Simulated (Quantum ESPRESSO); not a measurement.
## InP (F-43m): potentials for phonons

Wanted: the same phonon run on InP (F-43m) at several levels.

Program: Quantum ESPRESSO 7.5. Level of theory: DFT LDA, scalar-relativistic, plane waves, PseudoDojo norm-conserving pseudopotentials. Results are calculated unless marked as measured.

Experimental background.

For InP, zinc blende (bulk InP reference crystal), “Universal growth of ultra-thin III–V semiconductor single crystals” (2020, pmc:7414113) gives, by Raman, 532 nm excitation: Raman mode (TO, bulk) 306 cm⁻¹ [bulk reference spectrum shown in the supplement; assignment to TO implied by order].

The database entry behind the starting cell differs from later determinations by our own check (0.1 to 0.3 % short, probably kX units), so it need not match the best structure at ambient conditions.

## Step 1: Starting point

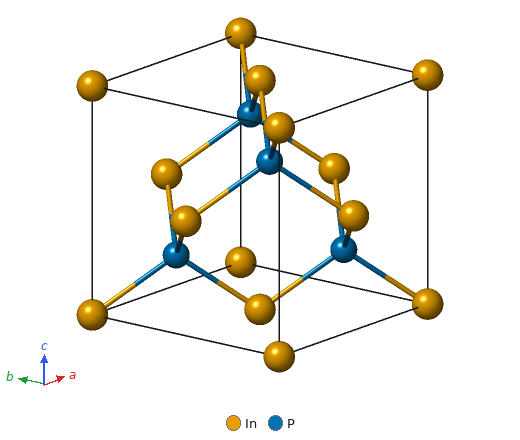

Start, viewed from a free direction; indium orange, phosphorus blue. This picture shows the conventional cell, with its axes. Bonds to atoms that aren't drawn are left out. Some periodic images of atoms are drawn too.

## Step 2: A first look

Before anything dear is run, a loose run with smearing shows whether this is a metal and how far the cell is from rest.

The input, probe.in:

```
&CONTROL
  calculation = 'scf'
  prefix      = 'x'
  outdir      = './tmp'
  pseudo_dir  = './pseudo'
  tprnfor     = .true.
  tstress     = .true.
  verbosity   = 'high'
/
&SYSTEM
  ibrav       = 0
  nat         = 2
  ntyp        = 2
  ecutwfc     = 70.0
  occupations = 'smearing'
  smearing    = 'gaussian'
  degauss     = 0.01
/
&ELECTRONS
  conv_thr         = 1.0d-07
  mixing_beta      = 0.7
  electron_maxstep = 100
/
ATOMIC_SPECIES
 In    114.8180  In.upf
 P      30.9738  P.upf
CELL_PARAMETERS angstrom
    -2.930500000    0.000000000    2.930500000
     0.000000000    2.930500000    2.930500000
    -2.930500000    2.930500000    0.000000000
ATOMIC_POSITIONS crystal
 In     0.000000000   0.000000000   0.000000000
 P      0.250000000   0.250000000   0.250000000
K_POINTS automatic
 6 6 6 0 0 0
```

Command:

```sh
> OMP_NUM_THREADS=1 mpirun -n 16 pw.x -nk 16 -in probe.in > probe.out
```

Log:

```text
[banners, grids, parts of the stress and lines that vanish by symmetry left out]
Program PWSCF v.7.5
     Message from routine setup:
     using ibrav=0 with symmetry is DISCOURAGED, use correct ibrav instead
[...]
kinetic-energy cutoff     =      70.0000  Ry
     charge density cutoff     =     280.0000  Ry
     scf convergence threshold =      1.0E-07
[...]
Exchange-correlation= SLA  PW   NOGX NOGC
                           (   1   4   0   0   0   0   0)
[...]
24 Sym. Ops. (no inversion) found
[...]
(     0          1          0      )
                  (     0          0          1      )
[...]
(  0.0000000  1.0000000  0.0000000 )
                  ( -0.0000000 -0.0000000  1.0000000 )
[...]
(     1          0         -1      )
                  (     0          0         -1      )
[...]
(  0.0000000  1.0000000  0.0000000 )
[...]
(    -1          0          1      )
                  (    -1          0          0      )
[...]
( -0.0000000 -0.0000000  1.0000000 )
                  (  0.0000000 -1.0000000 -0.0000000 )
[...]
number of k points=    16  Gaussian smearing, width (Ry)=  0.0100
[...]
End of self-consistent calculation
[...]
the Fermi energy is     7.1494 ev
!    total energy              =    -146.43743373 Ry
[...]
convergence has been achieved in   6 iterations
[...]
atom    1 type  1   force =     0.00000000    0.00000000   -0.00000000
     atom    2 type  2   force =    -0.00000000    0.00000000   -0.00000000
[...]
Total force =     0.000000     Total SCF correction =     0.000000
[...]
total   stress  (Ry/bohr**3)                   (kbar)     P=      -13.91
[...]
XML data file, charge density, pseudopotentials, collected wavefunctions

   JOB DONE.
```

It took 2 s on 16 MPI ranks of Intel Xeon 6975P-C (Granite Rapids), shared host; 26 s of CPU time.

This step gave:

| Property | Result |
| --- | --- |
| volume per atom | 25.17 Å³ |
| pressure | -1.391 GPa |
| gap on the k-mesh | 0.4830 eV |

A gap of 0.48 eV opens on this mesh, so the crystal is taken as an insulator; the start stands at -1.4 GPa.

## Step 3: Relaxing the cell and atoms

The harmonic expansion starts where the forces on the atoms vanish, and stress shifts the frequencies, so cell and atoms are relaxed with tight thresholds.

The input, relax.in:

```
&CONTROL
  calculation   = 'vc-relax'
  prefix        = 'x'
  outdir        = './tmp'
  pseudo_dir    = './pseudo'
  tprnfor       = .true.
  tstress       = .true.
  forc_conv_thr = 2.0d-05
  etot_conv_thr = 1.0d-07
  nstep         = 40
/
&SYSTEM
  ibrav       = 0
  nat         = 2
  ntyp        = 2
  ecutwfc     = 70.0
  occupations = 'fixed'
  nbnd        = 11
/
&ELECTRONS
  conv_thr         = 1.0d-11
  mixing_beta      = 0.7
  electron_maxstep = 100
/
&IONS
/
&CELL
  press_conv_thr = 0.2
/
ATOMIC_SPECIES
 In    114.8180  In.upf
 P      30.9738  P.upf
CELL_PARAMETERS angstrom
    -2.930500000    0.000000000    2.930500000
     0.000000000    2.930500000    2.930500000
    -2.930500000    2.930500000    0.000000000
ATOMIC_POSITIONS crystal
 In     0.000000000   0.000000000   0.000000000
 P      0.250000000   0.250000000   0.250000000
K_POINTS automatic
 12 12 12 0 0 0
```

Command:

```sh
> OMP_NUM_THREADS=1 mpirun -n 16 pw.x -nk 16 -in relax.in > relax.out
```

Log:

```text
[banners, grids, parts of the stress and lines that vanish by symmetry left out]
[banner, memory and clock lines left out]
Program PWSCF v.7.5

[...]
kinetic-energy cutoff     =      70.0000  Ry
     charge density cutoff     =     280.0000  Ry
     scf convergence threshold =      1.0E-11
[...]
energy convergence thresh.=      1.0E-07
     force convergence thresh. =      2.0E-05
     press convergence thresh. =      2.0E-01
     Exchange-correlation= SLA  PW   NOGX NOGC
                           (   1   4   0   0   0   0   0)
[...]
24 Sym. Ops. (no inversion) found
[...]
number of k points=    72
[...]
End of self-consistent calculation
[...]
highest occupied, lowest unoccupied level (ev):     6.8811    7.3681
!    total energy              =    -146.43854526 Ry
[...]
convergence has been achieved in  11 iterations
[...]
atom    1 type  1   force =     0.00000000    0.00000000    0.00000000
     atom    2 type  2   force =    -0.00000000   -0.00000000    0.00000000
     Total force =     0.000000     Total SCF correction =     0.000000
[...]
total   stress  (Ry/bohr**3)                   (kbar)     P=      -13.40
[...]
number of bfgs steps    =   0
[...]
CELL_PARAMETERS (angstrom)
[...]
ATOMIC_POSITIONS (crystal)
In              -0.0000000000        0.0000000000       -0.0000000000
P                0.2500000000        0.2500000000        0.2500000000
[...]
New effective cutoffs (rho, wfc):  280.62   70.32
[...]
End of self-consistent calculation
[...]
highest occupied, lowest unoccupied level (ev):     6.9692    7.4937
!    total energy              =    -146.43872065 Ry
[...]
convergence has been achieved in   5 iterations
[...]
atom    1 type  1   force =     0.00000000    0.00000000    0.00000000
     atom    2 type  2   force =     0.00000000    0.00000000    0.00000000
     Total force =     0.000000     Total SCF correction =     0.000000
[...]
total   stress  (Ry/bohr**3)                   (kbar)     P=       -8.87
[...]
number of bfgs steps    =   1
[...]
CELL_PARAMETERS (angstrom)
[...]
ATOMIC_POSITIONS (crystal)
In              -0.0000000000        0.0000000000       -0.0000000000
P                0.2500000000        0.2500000000        0.2500000000
[...]
New effective cutoffs (rho, wfc):  282.55   70.80
[...]
End of self-consistent calculation
[...]
highest occupied, lowest unoccupied level (ev):     7.1031    7.6840
!    total energy              =    -146.43884643 Ry
[...]
convergence has been achieved in   8 iterations
[...]
atom    1 type  1   force =     0.00000000   -0.00000000    0.00000000
     atom    2 type  2   force =    -0.00000000    0.00000000    0.00000000
     Total force =     0.000000     Total SCF correction =     0.000000
[...]
total   stress  (Ry/bohr**3)                   (kbar)     P=       -1.78
[...]
number of bfgs steps    =   2
[...]
CELL_PARAMETERS (angstrom)
[...]
ATOMIC_POSITIONS (crystal)
[...]
New effective cutoffs (rho, wfc):  283.04   70.92
[...]
End of self-consistent calculation
[...]
highest occupied, lowest unoccupied level (ev):     7.1369    7.7318
!    total energy              =    -146.43885153 Ry
[...]
convergence has been achieved in   7 iterations
[...]
atom    1 type  1   force =     0.00000000    0.00000000    0.00000000
     atom    2 type  2   force =     0.00000000    0.00000000    0.00000000
     Total force =     0.000000     Total SCF correction =     0.000000
[...]
total   stress  (Ry/bohr**3)                   (kbar)     P=        0.04
[...]
number of bfgs steps    =   3
[...]
small trust_radius: resetting bfgs history
[...]
CELL_PARAMETERS (angstrom)
[...]
ATOMIC_POSITIONS (crystal)
[...]
New effective cutoffs (rho, wfc):  283.03   70.92
[...]
End of self-consistent calculation
[...]
highest occupied, lowest unoccupied level (ev):     7.1366    7.7314
!    total energy              =    -146.43885153 Ry
[...]
convergence has been achieved in   3 iterations
[...]
atom    1 type  1   force =     0.00000000    0.00000000    0.00000000
     atom    2 type  2   force =    -0.00000000    0.00000000   -0.00000000
     Total force =     0.000000     Total SCF correction =     0.000000
[...]
total   stress  (Ry/bohr**3)                   (kbar)     P=        0.03
[...]
bfgs converged in   5 scf cycles and   4 bfgs steps
[...]
End of BFGS Geometry Optimization
     Final enthalpy           =    -146.4388515267 Ry
     File ./tmp/x.bfgs deleted, as requested
[...]
CELL_PARAMETERS (angstrom)
[...]
ATOMIC_POSITIONS (crystal)
In              -0.0000000000        0.0000000000       -0.0000000000
P                0.2500000000        0.2500000000        0.2500000000
[...]
Final scf calculation at the relaxed structure.
[...]
kinetic-energy cutoff     =      70.0000  Ry
     charge density cutoff     =     280.0000  Ry
     scf convergence threshold =      1.0E-13
[...]
press convergence thresh. =      2.0E-01
     Exchange-correlation= SLA  PW   NOGX NOGC
                           (   1   4   0   0   0   0   0)
[...]
24 Sym. Ops. (no inversion) found
[...]
number of k points=    72
[...]
c_bands:  1 eigenvalues not converged
     c_bands:  1 eigenvalues not converged
[...]
End of self-consistent calculation
[...]
highest occupied, lowest unoccupied level (ev):     7.1366    7.7314
!    total energy              =    -146.43884934 Ry
[...]
convergence has been achieved in  13 iterations
[...]
atom    1 type  1   force =    -0.00000000    0.00000000   -0.00000000
     atom    2 type  2   force =    -0.00000000    0.00000000    0.00000000
     Total force =     0.000000     Total SCF correction =     0.000000
[...]
total   stress  (Ry/bohr**3)                   (kbar)     P=       -0.01
[...]
XML data file, charge density, pseudopotentials, collected wavefunctions
```

It took 19 s on 16 MPI ranks.

The steps of the relaxation:

| step | energy less that of the first step (eV) | largest force (eV/Å) | pressure (GPa) | volume (Å³) |
| --- | --- | --- | --- | --- |
| 1 | 0.0000 | 0.0000 | -1.34 | 50.33 |
| 2 | -0.0024 | 0.0000 | -0.89 | 49.99 |
| 3 | -0.0041 | 0.0000 | -0.18 | 49.48 |
| 4 | -0.0042 | 0.0000 | 0.00 | 49.35 |
| 5 | -0.0042 | 0.0000 | 0.00 | 49.35 |
| 6 | -0.0041 | 0.0000 | 0.00 | 49.35 |

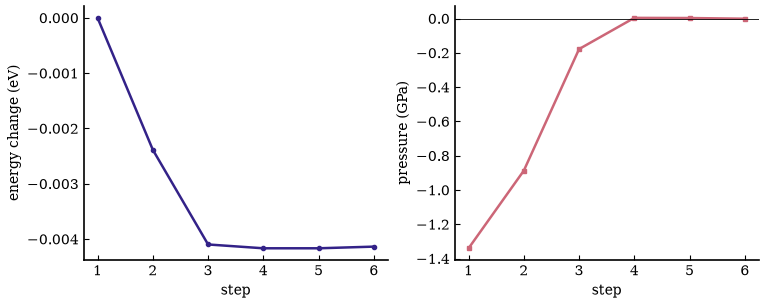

Energy and pressure along the relaxation.

| conventional cell, symmetrised | before | after | change |
| --- | --- | --- | --- |
| a (Å) | 5.861 | 5.823 | -0.7 % |
| b (Å) | 5.861 | 5.823 | -0.7 % |
| c (Å) | 5.861 | 5.823 | -0.7 % |
| volume (Å³/atom) | 25.17 | 24.68 | -1.9 % |

Final coordinates:

```
CELL_PARAMETERS angstrom
-2.91134 0.00000 2.91134
0.00000 2.91134 2.91134
-2.91134 2.91134 0.00000
ATOMIC_POSITIONS crystal
In 0.00000 0.00000 0.00000
P 0.25000 0.25000 0.25000
```

The last row of the table of steps is pw.x's closing run on a basis chosen anew for the final cell, so its energy can jump.

This step gave:

- volume per atom: 24.68 Å³
- pressure: -0.001 GPa
- gap on the k-mesh: 0.5948 eV

The volume changes by -1.9 % from the cell with which this run began.

## Step 4: Ground state

The response is built on this ground state, so it is converged far tighter than an energy would need. With a gap, occupations are fixed, which also allows the response to an electric field.

The input, scf.in:

```
&CONTROL
  calculation = 'scf'
  prefix      = 'x'
  outdir      = './tmp'
  pseudo_dir  = './pseudo'
  tprnfor     = .true.
  tstress     = .true.
/
&SYSTEM
  ibrav       = 0
  nat         = 2
  ntyp        = 2
  ecutwfc     = 70.0
  occupations = 'fixed'
  nbnd        = 11
/
&ELECTRONS
  conv_thr         = 1.0d-12
  mixing_beta      = 0.7
  electron_maxstep = 100
/
ATOMIC_SPECIES
 In    114.8180  In.upf
 P      30.9738  P.upf
CELL_PARAMETERS angstrom
    -2.911342492    0.000000000    2.911342492
     0.000000000    2.911342492    2.911342492
    -2.911342492    2.911342492    0.000000000
ATOMIC_POSITIONS crystal
 In     0.000000000   0.000000000   0.000000000
 P      0.250000000   0.250000000   0.250000000
K_POINTS automatic
 12 12 12 0 0 0
```

Command:

```sh
> OMP_NUM_THREADS=1 mpirun -n 16 pw.x -nk 16 -in scf.in > scf.out
```

Log:

```text
[banners, grids, parts of the stress and lines that vanish by symmetry left out]
[banner, memory and clock lines left out]
Program PWSCF v.7.5

[...]
kinetic-energy cutoff     =      70.0000  Ry
     charge density cutoff     =     280.0000  Ry
     scf convergence threshold =      1.0E-12
[...]
Exchange-correlation= SLA  PW   NOGX NOGC
                           (   1   4   0   0   0   0   0)
[...]
24 Sym. Ops. (no inversion) found
[...]
number of k points=    72
[...]
End of self-consistent calculation
[...]
highest occupied, lowest unoccupied level (ev):     7.1366    7.7314
!    total energy              =    -146.43884934 Ry
[...]
convergence has been achieved in  11 iterations
[...]
atom    1 type  1   force =    -0.00000000   -0.00000000   -0.00000000
     atom    2 type  2   force =    -0.00000000   -0.00000000   -0.00000000
     Total force =     0.000000     Total SCF correction =     0.000000
[...]
total   stress  (Ry/bohr**3)                   (kbar)     P=       -0.01
[...]
XML data file, charge density, pseudopotentials, collected wavefunctions
```

Run time: 6.2 s. Hardware: 16 MPI ranks.

The cell stands at -0.001 GPa, close enough for phonons.

[end of part 1 of 3]

[Host names and launcher messages were left out of these logs when they were recorded.]

[Logs are printed without paths, hosts, clocks, repeated set-up lines and the standing remarks that a program may print on its own settings, such as how far it seeks lower states.]

[Hosts, paths, dates, database ids (printed as entryN), source tags and the programs' standing remarks are cut or masked in the printed files.]
